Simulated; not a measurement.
# Quasiparticle gap of AlPO4 (I-4)

How far does one-shot GW move the LDA gap of AlPO4 (I-4)?

Calculated with an electronic-structure code; LDA, then G0W0 on it, plane waves, PAW.

## Step 1: Set-up

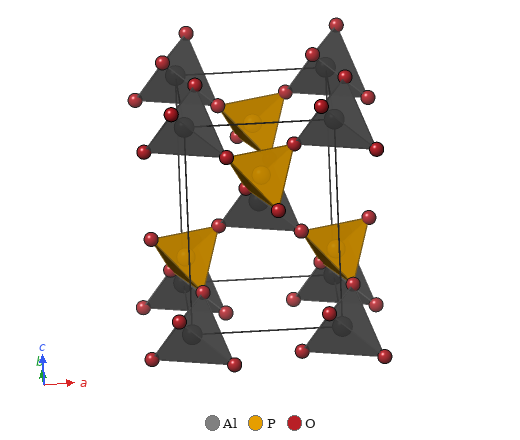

The cell as given, slightly off an axis (aluminium grey, phosphorus orange, oxygen red). This picture shows the conventional cell, with its axes. Some periodic images of atoms are drawn too.

The cell and positions are those that the Materials Project relaxed with its own functionals (PBE, PBE+U or r2SCAN), kept fixed.

The logs state that the PAW files were generated under PBE.

## Step 2: The LDA band structure

Levels along a band path and on the mesh show where this functional puts the band edges.

This step: DFT, LDA, plane waves, PAW; PAW set soft_1.

Contents of input.yaml:

```yaml
crystal:
  lattice:
    - [-2.5103561541, 2.5103561541, 3.6890807833]
    - [2.5103561541, -2.5103561541, 3.6890807833]
    - [2.5103561541, 2.5103561541, -3.6890807833]
  atoms:
    - { symbol: Al, position: [0.0, 0.0, 0.0] }
    - { symbol: P, position: [0.75, 0.25, 0.5] }
    - { symbol: O, position: [0.96197863, 0.59811174, 0.82492434] }
    - { symbol: O, position: [0.86294571, 0.03802137, 0.63613311] }
    - { symbol: O, position: [0.7731874, 0.13705429, 0.17507566] }
    - { symbol: O, position: [0.40188826, 0.2268126, 0.36386689] }
kpoints:
  mp_grid: { grid: [6, 6, 6] }
  band_path:
    path:
      - [[0.0, 0.0, 0.0], [0.0, 0.0, 0.5], [0.25, 0.25, 0.25], [0.0, 0.5, 0.0], [0.0, 0.0, 0.0], [0.5, 0.5, -0.5], [0.36576422, 0.63423578, -0.36576422]]
      - [[-0.36576422, 0.36576422, 0.36576422], [0.0, 0.0, 0.0]]
      - [[0.0, 0.0, 0.5], [-0.23152845, 0.23152845, 0.5]]
      - [[0.5, 0.5, -0.23152845], [0.5, 0.5, -0.5]]
    npoints: 10
hamiltonian:
  xc: lda
  pseudopotentials: { kind: paw, paw: { folder: soft_1 }, xc_functional: pbe }
scf:
  occupations: { method: fermi_dirac, width: 0.02 }
  n_extra_bands: 6
output:
  eigenvalues: true
  write_density: true
  write_potential: true
  elf: true
  volumetric_format: npy
```

Launch:

```bash
$ dft run input.yaml --threads 2 --pin off --max-ram 73728MiB --backend cuda --events-out ev --progress --plain --runs-dir out --devices 1 --max-vram 13GiB
```

Numbers of over 12 decimals in the logs are rounded to 6 here.

The log of the run:

```text
scf.n_extra_bands = 6 over 16 filled bands (N_el = 32.0): the run solves 22 bands
GPUs: using 1 of 1 available (devices: 1).
Engine: dft, x86_64-unknown-linux-gnu
Pseudopotentials: kind: paw
Pseudopotential: Al, paw, valence charge 3, recommended cutoff 420 eV (normal), soft_1/Al.paw
Pseudopotential: P, paw, valence charge 5, recommended cutoff 420 eV (normal), soft_1/P.paw
Pseudopotential: O, paw, valence charge 6, recommended cutoff 420 eV (normal), soft_1/O.paw
Functional definition: SPW92
  exchange = slater_x
  correlation = pw_c
device memory: the entry about to start is reckoned to put 2.0 GiB on a device that reports 74.8 GiB free (of which the cap on the GPU budget leaves the run 13.0 GiB)
GPU FFT provider: cuFFT
GPU libraries: cuBLAS 13.8.2, cuFFT 12.4.0, cuSOLVER 12.3.4
Crystal: 6 atoms, lattice volume = 92.993 Å³
Basis set: ecut = 420 eV, 1849 PW (Γ)
Bands: 22, of which v1, the nominal top of the filled ones, is band 16 counted from 1 (15 counted from 0)
Symmetry: 4 space group operations
Space group: I-4 (ITA 82), of the structure as read, at distance tolerance 4.5e-5 Å
k-points: 36 of 216 (time reversal used)
Non-local potential: Al, projectors of the file, l = 0: 2, l = 1: 2, l = 2: 1
Non-local potential: P, projectors of the file, l = 0: 2, l = 1: 2, l = 2: 1
Non-local potential: O, projectors of the file, l = 0: 2, l = 1: 2, l = 2: 1
PAW form: soft (Blöchl's): semilocal exchange-correlation on the pseudo side does not see the compensation charge
PAW frozen core: Al, regenerated for the run's functional, and the local potential with it (the file was generated under x = pbe(κ = 0.804, μ = 0.219515), c = pbe(β = 0.066725))
PAW frozen core: P, regenerated for the run's functional, and the local potential with it (the file was generated under x = pbe(κ = 0.804, μ = 0.219515), c = pbe(β = 0.066725))
PAW frozen core: O, regenerated for the run's functional, and the local potential with it (the file was generated under x = pbe(κ = 0.804, μ = 0.219515), c = pbe(β = 0.066725))
PAW one-centre angular grid: Al, 110 points (default); XC on 64 Gauss nodes
PAW one-centre angular grid: P, 110 points (default); XC on 64 Gauss nodes
PAW one-centre angular grid: O, 110 points (default); XC on 64 Gauss nodes
Initial density: superposition of atomic densities (chi_scale 0.1, normalization cell, long waves kept (reshape's long-wave potential 0.00 eV rms))
Initial wavefunctions: pseudopotential atomic-orbital guess
GPU buffer pool allocated for 46656 grid points (all kernels)
GPU transforms: local potential and band sums: pruned to the plane-wave sphere, on 36×36×36
Functional: x = slater, c = lda
SCF iter   1: F=—  HF=-3469.263891 eV  |F-HF|=—  |Δ(HF+E_count)|=         —  Δρ=1.15e-1  dr2=1.09e1  ethr=3.10e-3  ⟨swp⟩=7.5  Hψ=4922  notcnv=0
preconditioner: auto → none  [insulator: Δε(μ)=7.302 eV  Ē_g=17.793 eV  σ=0.020 eV  W_gap=1.00  n_scr=14 (ndim 8)  ℏωp=21.8 eV  f_vac=0.165  D(μ)=0.00/eV (n_scr^D=0)  ε∞_Penn≈2.5]
SCF iter   2: F=—  HF=-3466.378850 eV  |F-HF|=—  |Δ(HF+E_count)|=    2.89e0  Δρ=6.09e-2  dr2=1.57e0  ethr=3.10e-3  ⟨swp⟩=4.2  Hψ=2325  notcnv=0  defer=54
SCF iter   3: F=—  HF=-3465.913920 eV  |F-HF|=—  |Δ(HF+E_count)|=   4.65e-1  Δρ=1.77e-2  dr2=1.25e-1  ethr=3.10e-3  ⟨swp⟩=2.7  Hψ=1495  notcnv=0  defer=54
SCF iter   4: F=—  HF=-3465.889598 eV  |F-HF|=—  |Δ(HF+E_count)|=   2.43e-2  Δρ=1.77e-3  dr2=3.68e-3  ethr=3.92e-4  ⟨swp⟩=2.7  Hψ=1587  notcnv=0  defer=54
SCF iter   5: F=—  HF=-3465.888810 eV  |F-HF|=—  |Δ(HF+E_count)|=   7.88e-4  Δρ=3.97e-4  dr2=9.18e-5  ethr=1.15e-5  ⟨swp⟩=3.4  Hψ=1719  notcnv=0  defer=54
SCF iter   6: F=—  HF=-3465.888892 eV  |F-HF|=—  |Δ(HF+E_count)|=   8.27e-5  Δρ=9.35e-5  dr2=3.25e-6  ethr=2.87e-7  ⟨swp⟩=2.7  Hψ=1473  notcnv=0  defer=54
SCF iter   7: F=-3465.888894 eV  HF=-3465.888894 eV  |F-HF|=2.42e-8  |Δ(HF+E_count)|=   1.35e-6  Δρ=1.66e-5  dr2=8.52e-8  ethr=3.13e-10  ⟨swp⟩=11.5  Hψ=4383  notcnv=0
SCF 1 converged in 7 iterations: F = -3465.888894 eV  dr2 = 8.52e-8
  greatest PAW one-centre occupation: 0.857 electrons in one spin orbital (limit 2), on the O atom at site 2 (counted from 0), in its partial waves of l = 0
device memory: the entry about to start is reckoned to put 1.9 GiB on a device that reports 73.0 GiB free (of which the cap on the GPU budget leaves the run 13.0 GiB)
NSCF: frozen V_eff on 94 k-points, pencils in batches of 32, up to order 100
SCF converged after 7 iterations
Free energy (F): -3465.888894 eV
Harris-Foulkes:  -3465.888894 eV  (|F-HF|=2.42e-8)
Internal energy: -3465.888894 eV  (E = F + TS)
E sigma→0 (E₀):  -3465.888894 eV
Fermi energy:    2.972441 eV
--- Per-component energies (eV) ---
  E_band       = -213.690052
  E_kinetic    = 785.367922
  E_local      = -2463.973577  (includes V_loc(G=0)·N_el)
  E_nonlocal   = 260.302678
  E_hartree    = 927.810322
  E_xc         = -393.321029
  E_vxc        = -455.595051  (∫ρ·V_xc dr)
  E_paw        = -1585.957169  (= ΣΔE_a)
  E_vpaw       = -195.403949  (= ΣTr[D̂ρ^β])
  E_aug_tail   = 0.003257  (compensation charges beyond the density's cutoff)
  E_ewald      = -996.682051
  E_core_change = 0.560754  (= ΣΔE_core)
  E_smearing   = -0.000000  (= −TS)
  E_closure    = -0.000000  (closes the sum)
  Σ components = -3465.888894   (vs F -3465.888894, Δ=0.00e0)
--- Band table (eV; the first three rows and the last of 36) ---
  k-point 0: bands = [... 12 lower, -1.5761, -0.4259, 0.1419, 0.1419, 5.7755, 8.7757, 10.3606, 10.3606, ... 2 higher]
  k-point 1: bands = [... 12 lower, -1.6399, -0.3932, 0.0606, 0.0851, 6.3165, 9.0692, 9.7161, 10.2144, ... 2 higher]
  k-point 2: bands = [... 12 lower, -1.5870, -0.3740, -0.1004, -0.0463, 7.5790, 9.3266, 9.6447, 10.1415, ... 2 higher]
  k-point 35: bands = [... 12 lower, -1.9527, -0.7282, -0.1292, -0.1292, 8.4412, 8.9465, 10.1059, 10.1059, ... 2 higher]
```

The job ended after 10 s (1 × NVIDIA H100 80GB HBM3 (shared by 6 runs) with 2 threads of AMD EPYC 7R13 (Zen 3), shared host; peak memory 0.9 GiB; 2.7 s of CPU time).

Numbers from this step:

- filled bands: 16
- gap: 5.634 eV
- valence top at: Γ
- conduction bottom at: Γ
- least direct gap: 5.634 eV

Over mesh and path the gap is 5.634 eV, direct, at k = Γ.

The electronic bands at the labelled points (eV, zero at the top of the highest nominally filled band):

```csv
point,band 13,band 14,band 15,band 16,band 17,band 18,band 19,band 20
Γ,-1.72,-0.57,0.00,0.00,5.63,8.63,10.22,10.22
X,-1.58,-0.55,-0.30,-0.28,8.43,9.02,9.83,9.88
P,-1.57,-0.59,-0.37,-0.34,8.72,9.16,9.18,9.55
N,-1.73,-0.63,-0.37,-0.12,7.89,8.43,9.51,9.90
Γ,-1.72,-0.57,0.00,0.00,5.63,8.63,10.22,10.22
M,-2.09,-0.87,-0.27,-0.27,8.30,8.80,9.96,9.96
S,-1.70,-0.78,-0.46,-0.23,8.67,8.97,9.13,9.87
jump to S0,-1.70,-0.78,-0.46,-0.23,8.67,8.97,9.13,9.87
Γ,-1.72,-0.57,0.00,0.00,5.63,8.63,10.22,10.22
jump to X,-1.58,-0.55,-0.30,-0.28,8.43,9.02,9.83,9.88
R,-1.62,-0.67,-0.41,-0.33,8.84,9.15,9.36,9.48
jump to G,-1.62,-0.67,-0.41,-0.33,8.84,9.15,9.36,9.48
M,-2.09,-0.87,-0.27,-0.27,8.30,8.80,9.96,9.96
```

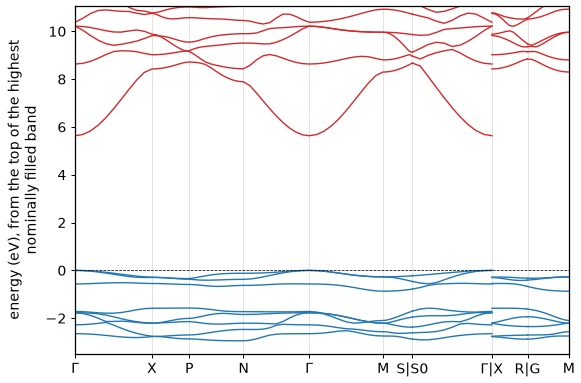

Electronic bands along the path; lines of filled and empty bands in two colours.

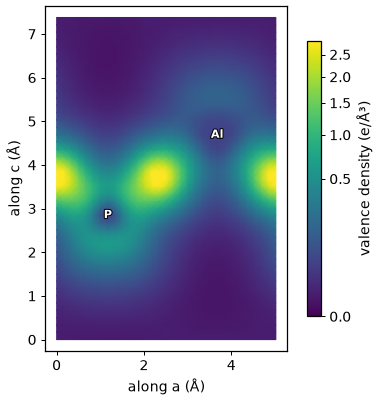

Valence density in the ac plane of the conventional cell at fractional y = 0.000, with atoms of Al and P within 0.2 Å of it. It is the smooth field of the valence electrons, not physical close to the nuclei. The map starts off the cell's origin, so that atoms lie inside it. The colour scale is stretched toward low values.

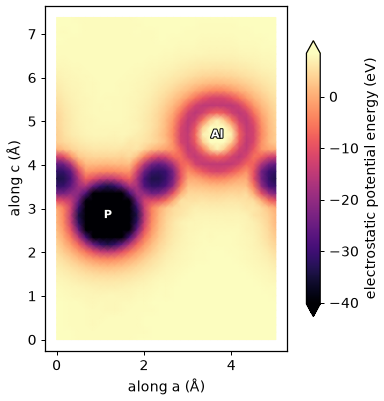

Electrostatic potential energy in the ac plane of the conventional cell at fractional y = 0.000, with atoms of Al and P within 0.2 Å of it. With pseudopotentials it is smooth inside the atoms' cores, unlike the true potential. The map starts off the cell's origin, so that atoms lie inside it.

(Part 1 of 2 ends here.)

[Paths, hosts, dates, memory and timing lines, banners, echoed tables and standing remarks are left out of the program output.]

[Logs are printed without paths, hosts, clocks, repeated set-up lines and the standing remarks that a program may print on its own settings, such as how far it seeks lower states.]

[Runs of the session that timed out or met a known fault of the program may be left out.]

[Cells called generated may have been cut or substituted from an entry of the Crystallography Open Database or the Materials Project.]

[Hosts, paths, dates, database ids (printed as entryN), source tags and the programs' standing remarks are cut or masked in the printed files.]

[Where an RPA ε∞ is given, it is that of the G0W0 mesh and is not shown converged in it. Names of k-points follow the symmetry that the program found, which can be lower than the space group named. Band edges on a path are those of the sampled points; other points can move an edge, and change direct to indirect where valleys lie close.]

[Hybrid gaps are those of their k-mesh and are not shown converged in it.]
